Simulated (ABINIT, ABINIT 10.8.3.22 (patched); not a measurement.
# How the form of the self-energy moves the gap of BAs (F-43m)

Aim: compare treatments of exchange, screening and correlation for the gap of BAs (F-43m).

Main program and level: ABINIT 10.8.3.22 (patched build); LDA and many-body steps on it, plane waves.

**The experiments to reproduce.**

- Gap 1.82 eV: indirect gap from Tauc plot of optical absorption; UV-visible absorption, indirect Tauc plot; 300 K; bulk crystal (three thin as-grown single crystals with the same absorption edge) (“Photoluminescence mapping and time-domain thermo-photoluminescence for rapid imaging and measurement of thermal conductivity of boron arsenide”, 2019, arxiv:1910.07149).

- Gap 4.12 eV: direct gap from square of absorption coefficient, average of two samples; spectroscopic ellipsometry; 300 K; bulk crystal (CVT-grown opaque bulk crystals) (“Optical properties of cubic boron arsenide”, 2019, arxiv:1911.04914).

- Gap 2.02 eV: indirect gap from square root of absorption coefficient, average of three samples; transmission and reflection spectroscopy; 300 K; bulk crystal (CVT-grown platelets about 10 um thick) (“Optical properties of cubic boron arsenide”, 2019, arxiv:1911.04914).

Report form: the programs' logs are mostly left out.

### Step 1. Starting point

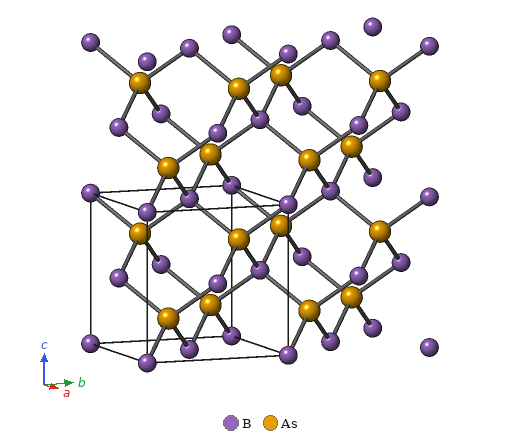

The cell as given, slightly off an axis (boron purple, arsenic orange). 1×2×2 cells are drawn. This picture shows the conventional cell, with its axes. Bonds to atoms that aren't drawn are left out. Some periodic images of atoms are drawn too.

Structure file:

```cif
data_structure
_symmetry_space_group_name_H-M 'P 1'
_symmetry_Int_Tables_number 1
_cell_length_a 3.3778
_cell_length_b 3.3778
_cell_length_c 3.3778
_cell_angle_alpha 60.000
_cell_angle_beta 60.000
_cell_angle_gamma 60.000
_cell_volume 27.25
loop_
_atom_site_label
_atom_site_type_symbol
_atom_site_fract_x
_atom_site_fract_y
_atom_site_fract_z
_atom_site_occupancy
B1 B 0.00000 0.00000 0.00000 1
As2 As 0.25000 0.25000 0.25000 1
```

The cell and positions come from the Crystallography Open Database and are kept as given unless a step says otherwise.

### Step 2. Empty states on the mesh, 4×4×4 mesh, 50 bands

This step: ABINIT 10.8.3.22 (patched build); DFT, LDA, plane waves, norm-conserving pseudopotentials.

The sums over transitions need many empty states on a uniform mesh; this step solves for them.

run.abi reads:

```
acell 3*1.0 Angstrom
rprim 
  -0.000000000000 2.388500000000 2.388500000000
  2.388500000000 -0.000000000000 2.388500000000
  2.388500000000 2.388500000000 -0.000000000000
ntypat 2
znucl 5 33
natom 2
typat 1 2
xred 
  0.000000000000 0.000000000000 0.000000000000
  0.250000000000 0.250000000000 0.250000000000
pp_dirpath "pseudos"
pseudos "B.upf, As.upf"
ecut 34
ngkpt 4 4 4
nshiftk 1
shiftk 0 0 0
kptopt 1
chksymbreak 0
iscf -2
irdden 1
istwfk *1
nband 50
nbdbuf 4
tolwfr 1e-09
nstep 60
prtvol 0
indata_prefix "in"
outdata_prefix "out"
tmpdata_prefix "tmp"
```

On the command line:

```
abinit run.abi > log
```

Elapsed: 12 s, on 1 MPI rank of Arm Neoverse V2, shared host; peak memory 0.07 GiB.

This step gave:

```yaml
gap: 1.352 eV
k_of_the_valence_top: 0, 0, 0
k_of_the_conduction_bottom: 0.5, 0.5, 0
least_direct_gap: 3.265 eV
k_points_computed: 8
lowest_point_of_the_top_converged_band_above_the_valence_top: 56.5741 eV
```

On this mesh the gap is 1.352 eV.

The density comes from a self-consistent run that is not shown.

### Step 3. Screening, 4×4×4 mesh, 46 bands, screening to 152.4 eV

The RPA dielectric matrix is built and inverted for each q.

This step: RPA screening on LDA, plane waves, norm-conserving pseudopotentials.

Edit run.abi of step 2 so:

```diff
@@ -20,10 +20,11 @@
 chksymbreak 0
-iscf -2
-irdden 1
 istwfk *1
-nband 50
-nbdbuf 4
-tolwfr 1e-09
-nstep 60
-prtvol 0
+occopt 1
+irdwfk 1
+optdriver 3
+nband 46
+ecuteps 5.6
+inclvkb 2
+awtr 1
+symchi 1
 indata_prefix "in"
```

On the command line:

```
abinit run.abi > log
```

Run time: 11 s. Hardware: 1 MPI rank; peak memory 0.15 GiB.

Numbers from this step:

- ε∞ with local fields, on this mesh, along the program's q direction: 14.11
- the same without local fields: 15.47
- plasma frequency: 30.18 eV
- plane waves in the screening matrix: 113

Local fields lower ε∞ by 9 %. On a Γ-centred mesh this coarse the value itself is usually too large, while a short band sum pulls it down.

### Step 4. G0W0, Godby-Needs plasmon pole

The self-energy is evaluated for the states that the input lists, and the levels follow from it, in one-shot runs by the linearised quasiparticle equation.

This step: G0W0 on LDA, plane waves, norm-conserving pseudopotentials.

Edit run.abi of step 3 so:

```diff
@@ -23,8 +23,17 @@
 irdwfk 1
-optdriver 3
+optdriver 4
 nband 46
+gwcalctyp 0
+ecutsigx 34
+symsigma 1
+nkptgw 2
+kptgw 
+  0.0000000000 0.0000000000 0.0000000000
+  0.5000000000 0.5000000000 0.0000000000
+bdgw 
+  7 12
+  8 11
 ecuteps 5.6
-inclvkb 2
-awtr 1
-symchi 1
+irdscr 1
+ppmodel 1
 indata_prefix "in"
```

On the command line:

```
abinit run.abi > log
```

Wall time 4.5 s (1 MPI rank); peak memory 0.15 GiB.

This step gave:

```
G0W0 gap on the points computed              : 2.287 eV
starting gap on the mesh                     : 1.352 eV
k of the valence top                         : 0, 0, 0
k of the conduction bottom                   : 0.5, 0.5, 0
Z at the valence top                         : 0.805
Z at the conduction bottom                   : 0.819
least direct G0W0 gap on the computed points : 4.106 eV
```

The gap on the mesh goes from 1.35 eV to 2.29 eV, a correction of +0.94 eV.

### Step 5. G0W0, Hybertsen-Louie plasmon pole

Edit run.abi of step 4 so:

```diff
@@ -37,3 +37,3 @@
 irdscr 1
-ppmodel 1
+ppmodel 2
 indata_prefix "in"
```

On the command line:

```
abinit run.abi > log
```

Wall time 4.9 s (1 MPI rank); peak memory 0.15 GiB.

This step gave:

| Item | Value |
| --- | --- |
| G0W0 gap on the points computed | 2.312 eV |
| starting gap on the mesh | 1.352 eV |
| k of the valence top | 0, 0, 0 |
| k of the conduction bottom | 0.5, 0.5, 0 |
| Z at the valence top | 0.855 |
| Z at the conduction bottom | 0.861 |
| least direct G0W0 gap on the computed points | 4.230 eV |

Against G0W0 in ABINIT (4×4×4 mesh, 46 bands, screening to 152.4 eV, Godby-Needs plasmon pole), the gap moves by +0.025 eV.

### Step 6. G0W0, von der Linden-Horsch plasmon pole

Edit run.abi of step 5 so:

```diff
@@ -37,3 +37,3 @@
 irdscr 1
-ppmodel 2
+ppmodel 3
 indata_prefix "in"
```

On the command line:

```
abinit run.abi > log
```

It took 3 s on 1 MPI rank; peak memory 0.15 GiB.

This step gave:

```
G0W0 gap on the points computed              : 2.290 eV
starting gap on the mesh                     : 1.352 eV
k of the valence top                         : 0, 0, 0
k of the conduction bottom                   : 0.5, 0.5, 0
least direct G0W0 gap on the computed points : 4.212 eV
```

Against G0W0 in ABINIT (4×4×4 mesh, 46 bands, screening to 152.4 eV, Godby-Needs plasmon pole), the gap moves by +0.003 eV.

### Step 7. G0W0, Engel-Farid plasmon pole

Edit run.abi of step 6 so:

```diff
@@ -37,3 +37,3 @@
 irdscr 1
-ppmodel 3
+ppmodel 4
 indata_prefix "in"
```

On the command line:

```
abinit run.abi > log
```

Wall time 2.9 s (1 MPI rank); peak memory 0.15 GiB.

This step gave:

```yaml
g0w0_gap_on_the_points_computed: 2.285 eV
starting_gap_on_the_mesh: 1.352 eV
k_of_the_valence_top: 0, 0, 0
k_of_the_conduction_bottom: 0.5, 0.5, 0
least_direct_g0w0_gap_on_the_computed_points: 4.165 eV
```

Against G0W0 in ABINIT (4×4×4 mesh, 46 bands, screening to 152.4 eV, Godby-Needs plasmon pole), the gap moves by −0.002 eV.

### Step 8. One-shot SEX

This step: one-shot SEX on LDA, plane waves, norm-conserving pseudopotentials.

Edit run.abi of step 7 so:

```diff
@@ -25,3 +25,3 @@
 nband 46
-gwcalctyp 0
+gwcalctyp 6
 ecutsigx 34
@@ -37,3 +37,2 @@
 irdscr 1
-ppmodel 4
 indata_prefix "in"
```

On the command line:

```
abinit run.abi > log
```

Run time: 2 s. Hardware: 1 MPI rank; peak memory 0.14 GiB.

Numbers from this step:

```yaml
quasiparticle_gap_on_the_points_computed: 1.185 eV
starting_gap_on_the_mesh: 1.352 eV
k_of_the_valence_top: 0, 0, 0
k_of_the_conduction_bottom: 0.5, 0.5, 0
least_direct_quasiparticle_gap_on_the_computed_points: 3.925 eV
```

Against G0W0 in ABINIT (4×4×4 mesh, 46 bands, screening to 152.4 eV, Godby-Needs plasmon pole), the gap moves by −1.102 eV.

### Step 9. One-shot COHSEX

This step: one-shot COHSEX on LDA, plane waves, norm-conserving pseudopotentials.

Edit run.abi of step 8 so:

```diff
@@ -25,3 +25,3 @@
 nband 46
-gwcalctyp 6
+gwcalctyp 7
 ecutsigx 34
```

On the command line:

```
abinit run.abi > log
```

The job ended after 2 s (1 MPI rank; peak memory 0.14 GiB).

Numbers from this step:

| Quantity | Value |
| --- | --- |
| quasiparticle gap on the points computed | 2.855 eV |
| starting gap on the mesh | 1.352 eV |
| k of the valence top | 0, 0, 0 |
| k of the conduction bottom | 0.5, 0.5, 0 |
| least direct quasiparticle gap on the computed points | 4.684 eV |

Against G0W0 in ABINIT (4×4×4 mesh, 46 bands, screening to 152.4 eV, Godby-Needs plasmon pole), the gap moves by +0.568 eV.

### Step 10. One-shot Hartree-Fock

This step: one-shot Hartree-Fock on LDA, plane waves, norm-conserving pseudopotentials.

Edit run.abi of step 9 so:

```diff
@@ -24,4 +24,4 @@
 optdriver 4
-nband 46
-gwcalctyp 7
+nband 13
+gwcalctyp 5
 ecutsigx 34
@@ -35,4 +35,4 @@
   8 11
-ecuteps 5.6
-irdscr 1
+ixc_sigma 40
+fftgw 31
 indata_prefix "in"
```

On the command line:

```
abinit run.abi > log
```

Run time: 1.9 s. Hardware: 1 MPI rank; peak memory 0.13 GiB.

Numbers from this step:

| Quantity | Value |
| --- | --- |
| quasiparticle gap on the points computed | 7.963 eV |
| starting gap on the mesh | 1.352 eV |
| k of the valence top | 0, 0, 0 |
| k of the conduction bottom | 0.5, 0.5, 0 |
| least direct quasiparticle gap on the computed points | 9.719 eV |

Against G0W0 in ABINIT (4×4×4 mesh, 46 bands, screening to 152.4 eV, Godby-Needs plasmon pole), the gap moves by +5.676 eV.

### Step 11. Screening, 4×4×4 mesh, 46 bands, screening to 152.4 eV

This step: RPA screening on LDA, plane waves, norm-conserving pseudopotentials.

Edit run.abi of step 10 so:

```diff
@@ -23,16 +23,14 @@
 irdwfk 1
-optdriver 4
-nband 13
-gwcalctyp 5
-ecutsigx 34
-symsigma 1
-nkptgw 2
-kptgw 
-  0.0000000000 0.0000000000 0.0000000000
-  0.5000000000 0.5000000000 0.0000000000
-bdgw 
-  7 12
-  8 11
-ixc_sigma 40
-fftgw 31
+optdriver 3
+nband 46
+ecuteps 5.6
+inclvkb 2
+awtr 1
+symchi 1
+gwcalctyp 2
+nfreqre 16
+freqremax 40 eV
+nfreqim 8
+spmeth 1
+nomegasf 120
 indata_prefix "in"
```

On the command line:

```
abinit run.abi > log
```

It took 16 s on 1 MPI rank; peak memory 0.18 GiB.

Numbers from this step:

* ε∞ with local fields, on this mesh, along the program's q direction: 14.22
* the same without local fields: 15.59
* plasma frequency: 30.18 eV
* plane waves in the screening matrix: 113

### Step 12. G0W0, contour deformation

This step: G0W0 on LDA, plane waves, norm-conserving pseudopotentials.

Edit run.abi of step 11 so:

```diff
@@ -23,14 +23,16 @@
 irdwfk 1
-optdriver 3
+optdriver 4
 nband 46
+gwcalctyp 2
+ecutsigx 34
+symsigma 1
+nkptgw 2
+kptgw 
+  0.0000000000 0.0000000000 0.0000000000
+  0.5000000000 0.5000000000 0.0000000000
+bdgw 
+  7 12
+  8 11
 ecuteps 5.6
-inclvkb 2
-awtr 1
-symchi 1
-gwcalctyp 2
-nfreqre 16
-freqremax 40 eV
-nfreqim 8
-spmeth 1
-nomegasf 120
+irdscr 1
 indata_prefix "in"
```

On the command line:

```
abinit run.abi > log
```

The job ended after 3.5 s (1 MPI rank; peak memory 0.19 GiB).

Numbers from this step:

- G0W0 gap on the points computed: 2.271 eV
- starting gap on the mesh: 1.352 eV
- k of the valence top: 0, 0, 0
- k of the conduction bottom: 0.5, 0.5, 0
- least direct G0W0 gap on the computed points: 4.095 eV

Against G0W0 in ABINIT (4×4×4 mesh, 46 bands, screening to 152.4 eV, Godby-Needs plasmon pole), the gap moves by −0.016 eV.

### Step 13. Screening, 4×4×4 mesh, 46 bands, screening to 152.4 eV

This step: RPA screening on LDA, plane waves, norm-conserving pseudopotentials.

Edit run.abi of step 12 so:

```diff
@@ -23,16 +23,11 @@
 irdwfk 1
-optdriver 4
+optdriver 3
 nband 46
-gwcalctyp 2
-ecutsigx 34
-symsigma 1
-nkptgw 2
-kptgw 
-  0.0000000000 0.0000000000 0.0000000000
-  0.5000000000 0.5000000000 0.0000000000
-bdgw 
-  7 12
-  8 11
 ecuteps 5.6
-irdscr 1
+inclvkb 2
+awtr 1
+symchi 1
+gwcalctyp 1
+nfreqre 0
+nfreqim 16
 indata_prefix "in"
```

On the command line:

```
abinit run.abi > log
```

Run time: 22 s. Hardware: 1 MPI rank; peak memory 0.15 GiB.

Numbers from this step:

```yaml
eps_infinity_with_local_fields_on_this_mesh_along_the_program_s_q_direction: 14.11
the_same_without_local_fields: 15.47
plasma_frequency: 30.18 eV
plane_waves_in_the_screening_matrix: 113
```

### Step 14. G0W0, analytic continuation

This step: G0W0 on LDA, plane waves, norm-conserving pseudopotentials.

Edit run.abi of step 13 so:

```diff
@@ -23,11 +23,18 @@
 irdwfk 1
-optdriver 3
+optdriver 4
 nband 46
+gwcalctyp 1
+ecutsigx 34
+symsigma 1
+nkptgw 2
+kptgw 
+  0.0000000000 0.0000000000 0.0000000000
+  0.5000000000 0.5000000000 0.0000000000
+bdgw 
+  7 12
+  8 11
 ecuteps 5.6
-inclvkb 2
-awtr 1
-symchi 1
-gwcalctyp 1
-nfreqre 0
-nfreqim 16
+irdscr 1
+nomegasi 12
+omegasimax 25 eV
 indata_prefix "in"
```

On the command line:

```
abinit run.abi > log
```

It took 4.5 s on 1 MPI rank; peak memory 0.18 GiB.

This step gave:

```
G0W0 gap on the points computed              : 2.067 eV
starting gap on the mesh                     : 1.352 eV
k of the valence top                         : 0, 0, 0
k of the conduction bottom                   : 0.5, 0.5, 0
least direct G0W0 gap on the computed points : 3.806 eV
```

Against G0W0 in ABINIT (4×4×4 mesh, 46 bands, screening to 152.4 eV, Godby-Needs plasmon pole), the gap moves by −0.220 eV.

### Step 15. The runs together

Times are wall times on 1 MPI rank of Arm Neoverse V2, shared host, good to a factor of about two. A run's time includes the screening step that it read.

```
                                     run   mesh  bands  screening cutoff (eV)  DFT gap (eV)  gap on the mesh (eV)  direct (eV)  ε∞ used   time
          G0W0, Godby-Needs plasmon pole  4×4×4     46                  152.4         1.352                 2.287        4.106    14.11   15 s
      G0W0, Hybertsen-Louie plasmon pole  4×4×4     46                  152.4         1.352                 2.312        4.230    14.11   16 s
G0W0, von der Linden-Horsch plasmon pole  4×4×4     46                  152.4         1.352                 2.290        4.212    14.11   14 s
          G0W0, Engel-Farid plasmon pole  4×4×4     46                  152.4         1.352                 2.285        4.165    14.11   14 s
                            one-shot SEX  4×4×4     46                  152.4         1.352                 1.185        3.925    14.11   13 s
                         one-shot COHSEX  4×4×4     46                  152.4         1.352                 2.855        4.684    14.11   13 s
                   one-shot Hartree-Fock  4×4×4      -                      -         1.352                 7.963        9.719        -  1.9 s
               G0W0, contour deformation  4×4×4     46                  152.4         1.352                 2.271        4.095    14.22   19 s
             G0W0, analytic continuation  4×4×4     46                  152.4         1.352                 2.067        3.806    14.11   27 s
```

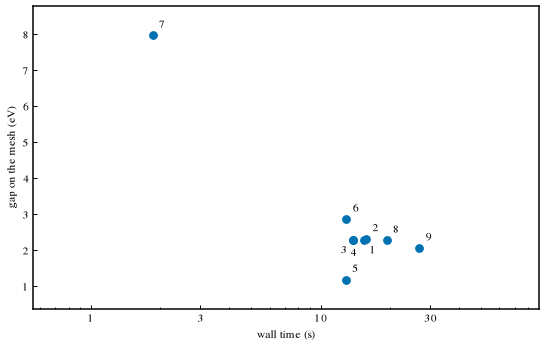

Result against wall time. Points are numbered: 1 G0W0, Godby-Needs plasmon ; 2 G0W0, Hybertsen-Louie plas; 3 G0W0, von der Linden-Horsc; 4 G0W0, Engel-Farid plasmon ; 5 one-shot SEX; 6 one-shot COHSEX; 7 one-shot Hartree-Fock; 8 G0W0, contour deformation; 9 G0W0, analytic continuatio.

### Step 16. What came out

- G0W0, Godby-Needs plasmon pole: 2.287 eV
- G0W0, Hybertsen-Louie plasmon pole: 2.312 eV
- G0W0, von der Linden-Horsch plasmon pole: 2.290 eV
- G0W0, Engel-Farid plasmon pole: 2.285 eV
- one-shot SEX: 1.185 eV
- one-shot COHSEX: 2.855 eV
- one-shot Hartree-Fock: 7.963 eV
- G0W0, contour deformation: 2.271 eV
- G0W0, analytic continuation: 2.067 eV
- known limits: not at the basis limit; exchange with frozen shells missing; no spin-orbit coupling; coarse k mesh

What this shows: G0W0, Hybertsen-Louie plasmon pole: +0.025 eV against G0W0, Godby-Needs plasmon pole. G0W0, von der Linden-Horsch plasmon pole: +0.003 eV against G0W0, Godby-Needs plasmon pole. G0W0, Engel-Farid plasmon pole: −0.002 eV against G0W0, Godby-Needs plasmon pole. One-shot SEX: −1.102 eV against G0W0, Godby-Needs plasmon pole. One-shot COHSEX: +0.568 eV against G0W0, Godby-Needs plasmon pole. One-shot Hartree-Fock: +5.676 eV against G0W0, Godby-Needs plasmon pole. G0W0, contour deformation: −0.016 eV against G0W0, Godby-Needs plasmon pole. G0W0, analytic continuation: −0.220 eV against G0W0, Godby-Needs plasmon pole. Bare exchange alone opens the gap to 7.96 eV; against G0W0, correlation takes back 5.68 eV. Static COHSEX lies above G0W0: it lacks the factor Z and overstates the Coulomb hole of the filled states. Against experiment, by G0W0, Godby-Needs plasmon pole: the gap of 2.29 eV lies +0.47 eV from the measured 1.82 eV (indirect, 300 K, 2019); the direct gap of 4.11 eV lies −0.01 eV from the measured 4.12 eV (direct, 300 K, 2019); the gap of 2.29 eV lies +0.27 eV from the measured 2.02 eV (indirect, 300 K, 2019). An exciton line or allowed optical edge lies below the quasiparticle gap by the binding energy; a forbidden edge can push the onset above it. These are gaps on the mesh, at modest bands and cutoff. The calculation has static nuclei and no excitons; a measured gap holds zero-point and thermal motion, which mostly lowers it. Bands and cutoff are finite, so the gap is not at the basis limit. The miss can reach some tenths of an eV and take either sign; the mesh is an error of its own. In the G0W0 runs levels were corrected at 2 k points alone, so a gap called «on the mesh» is the least over those, and an edge elsewhere would be missed. The 4×4×4 mesh is coarse for this cell, which bears on the long-range parts of exchange and screening. The norm-conserving file of at least one element keeps a d shell over frozen s and p shells of the same row. Exchange with those shells is missing from the self-energy, an error of 0.3 to 0.9 eV in cases checked, whose sign depends on which edge lies on those atoms. The many-body steps are scalar-relativistic: spin-orbit coupling is not in them.

[Paths, hosts, dates, memory and timing lines, banners, echoed tables and standing remarks are left out of the program output.]

[Logs are printed without paths, hosts, clocks, repeated set-up lines and the standing remarks that a program may print on its own settings, such as how far it seeks lower states.]

[Runs of the session that timed out or met a known fault of the program may be left out.]

[Hosts, paths, dates, database ids (printed as entryN), source tags and the programs' standing remarks are cut or masked in the printed files.]

[G0W0 gaps are taken among the corrected bands and points alone; a level outside them can change the order at an edge.]

[Where the unnamed code stands beside ABINIT at settings called matched, ABINIT's density can come from a denser mesh and the files from another edition; pairs whose starting gaps differed by over 0.03 eV were left out, so agreement reads better than it is.]
